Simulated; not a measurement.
# CH₅Cl₂GeN: inputs that go wrong

2 inputs were typed for CH₅Cl₂GeN. Each is run as it stands; the log then has to tell whether the result can be used.

Program: an electronic-structure code, Gaussian basis. Level of theory: the settings change from run to run. These are calculated values, not measurements.

**1. The relaxed structure**

The geometry comes from an earlier relaxation with PBE0-D4 in a triple-zeta def2 set; it is a stationary point, not always the lowest conformer.

SMILES `C[NH][GeH]([Cl])[Cl]`, 10 atoms, charge 0, spin multiplicity 1.

Atoms are counted from 1 here; the program's logs count them from 0.

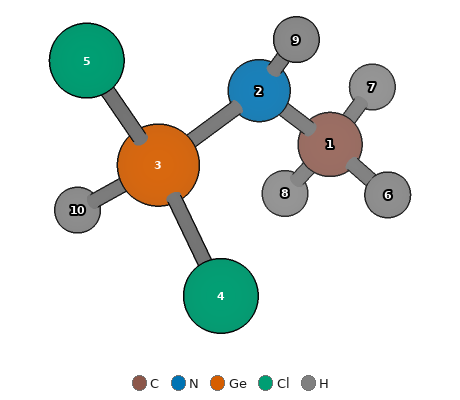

The geometry (carbon brown, nitrogen blue, germanium orange, chlorine teal, hydrogen grey); atoms are numbered from 1 in the order of the file.

**2. Attempt 1**

in.yaml reads:

```yaml
crystal:
  periodic: [false, false, false]
  atoms:
    - {symbol: C, position_ang: [-0.501555, -1.179308, 0.715939]}
    - {symbol: N, position_ang: [0.251272, 0.064179, 0.713540]}
    - {symbol: Ge, position_ang: [0.605054, 0.873717, -0.862631]}
    - {symbol: D, position_ang: [-1.179535, 1.271383, -2.013010]}
    - {symbol: Cl, position_ang: [1.492548, 2.756885, -0.385755]}
    - {symbol: H, position_ang: [-1.566007, -1.057244, 0.482489]}
    - {symbol: H, position_ang: [-0.414235, -1.660890, 1.692826]}
    - {symbol: H, position_ang: [-0.076621, -1.868564, -0.018440]}
    - {symbol: H, position_ang: [-0.052564, 0.710608, 1.428378]}
    - {symbol: H, position_ang: [1.524745, 0.038032, -1.750436]}
basis:
  gaussian: {orbitals: aug-cc-pVDZ, fitting: {mean_field: def2-universal-jkfit}}
hamiltonian: {xc: {name: PBE0}, dispersion: d3bjatm}
output: {forces: true}
```

The run is started by

```bash
> dft run in.yaml --threads 4 --pin off --events-out ev --progress --plain --max-ram 10444MiB
```

Output:

```text
Error: YAML parse error: error: line 7 column 16: `D` is not an element symbol (H … Og, case-exact)
 --> <input>:7:16
  |
5 |     - {symbol: N, position_ang: [0.251272, 0.064179, 0.713540]}
6 |     - {symbol: Ge, position_ang: [0.605054, 0.873717, -0.862631]}
7 |     - {symbol: D, position_ang: [-1.179535, 1.271383, -2.013010]}
  |                ^ `D` is not an element symbol (H … Og, case-exact)
8 |     - {symbol: Cl, position_ang: [1.492548, 2.756885, -0.385755]}
9 |     - {symbol: H, position_ang: [-1.566007, -1.057244, 0.482489]}
  |
```

Wall time 0.05 s (4 threads of Arm Neoverse N1, shared host).

What is wrong: Refused before any calculation. An element symbol is wrong. Fix: correct the symbol.

**3. Attempt 2**

in.yaml reads:

```yaml
crystal:
  periodic: [false, false, false]
  atoms:
    - {symbol: C, position_ang: [-0.861861, -2.308096, 1.386432]}
    - {symbol: N, position_ang: [0.424888, 0.169276, 1.322024]}
    - {symbol: Ge, position_ang: [1.030315, 1.631225, -1.636045]}
    - {symbol: Cl, position_ang: [-2.231222, 2.418802, -3.768673]}
    - {symbol: Cl, position_ang: [2.846226, 5.145946, -0.822106]}
    - {symbol: H, position_ang: [-2.928923, -2.029789, 0.911523]}
    - {symbol: H, position_ang: [-0.805373, -3.161019, 3.243960]}
    - {symbol: H, position_ang: [-0.151205, -3.479446, -0.084873]}
    - {symbol: H, position_ang: [-0.046283, 1.357769, 2.684748]}
    - {symbol: H, position_ang: [2.827255, 0.016706, -3.329806]}
basis:
  gaussian: {orbitals: pcseg-2, nuclear_model: gaussian}
magnetization: {spin_polarized: true, initial_magnetization: 0}
hamiltonian: {xc: {name: BLYP}, dispersion: d4}
output: {forces: true}
```

Same command.

Output, shortened:

```text
Functional definition: BLYP
  name "BLYP"
  cite "Becke, Phys. Rev. A 38, 3098 (1988) doi:10.1103/PhysRevA.38.3098"
  cite "Lee, Yang & Parr, Phys. Rev. B 37, 785 (1988) doi:10.1103/PhysRevB.37.785"
[...]
1484 factors; their error is unknown
[...]
mean field -84151.93876158 eV, -3092.5267092554 hartree, gradient 2.1e-6 eV, S^2 2.434792; 12 other end points of the search recorded, 0 dependent functions left out
[...]
reference -84151.93943632 eV, -3092.5267340515 hartree; 42, 42 occupied and 199, 199 virtual orbitals, 1484 factors
Total energy: -84152.25209811 eV, -3092.5382241603 hartree
Atom 0 at    -0.861861    -2.308096     1.386432 Å, force    -1.006207    -1.831938    -0.193840 eV/Å
Atom 1 at     0.424888     0.169276     1.322024 Å, force    -0.902922     1.333310     1.691661 eV/Å
Atom 2 at     1.030315     1.631225    -1.636045 Å, force     0.207031     0.147613    -0.585966 eV/Å
Atom 3 at    -2.231222     2.418802    -3.768673 Å, force     0.671033    -0.186806     0.426875 eV/Å
Atom 4 at     2.846226     5.145946    -0.822106 Å, force    -0.314071    -0.662171    -0.147007 eV/Å
Atom 5 at    -2.928923    -2.029789     0.911523 Å, force     2.210532    -0.234727     0.496199 eV/Å
Atom 6 at    -0.805373    -3.161019     3.243960 Å, force     0.020474     1.054900    -2.435170 eV/Å
Atom 7 at    -0.151205    -3.479446    -0.084873 Å, force    -0.930059     1.631988     2.154883 eV/Å
Atom 8 at    -0.046283     1.357769     2.684748 Å, force     0.673495    -1.817294    -2.001796 eV/Å
Atom 9 at     2.827255     0.016706    -3.329806 Å, force    -0.629306     0.565124     0.594163 eV/Å
Dipole moment:     0.100565    -1.318476     0.874111 e Å
```

It took 65 s on 4 threads of Arm Neoverse N1, shared host; peak memory 0.71 GiB.

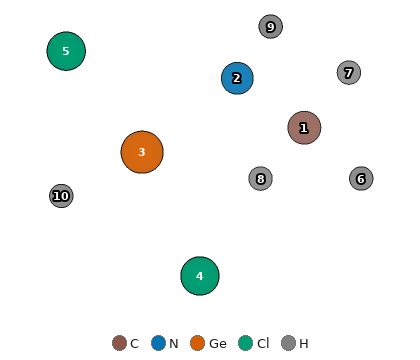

The geometry of this input.

Diagnosis: The run converged, but a converged run isn't a right one. The coordinates are in bohr but typed as ångström. The shortest distance is 1.87 Å (N2–H9), against 1.01 Å in the relaxed molecule. Its energy is no property of the relaxed molecule. To mend it, take the coordinates from the file in ångström.

**4. Summary**

```tsv
attempt	level	ended	cause	time
1	PBE0/aug-cc-pVDZ	refused	an element symbol is wrong	0.05 s
2	BLYP/pcseg-2	converged	the coordinates are in bohr but typed as ångström	65 s
```

1 refused, 1 converged. A refusal costs next to no computing time. The dangerous case is the input that converges on a wrong geometry, charge, spin, basis or grid: often only a look at the input shows it.
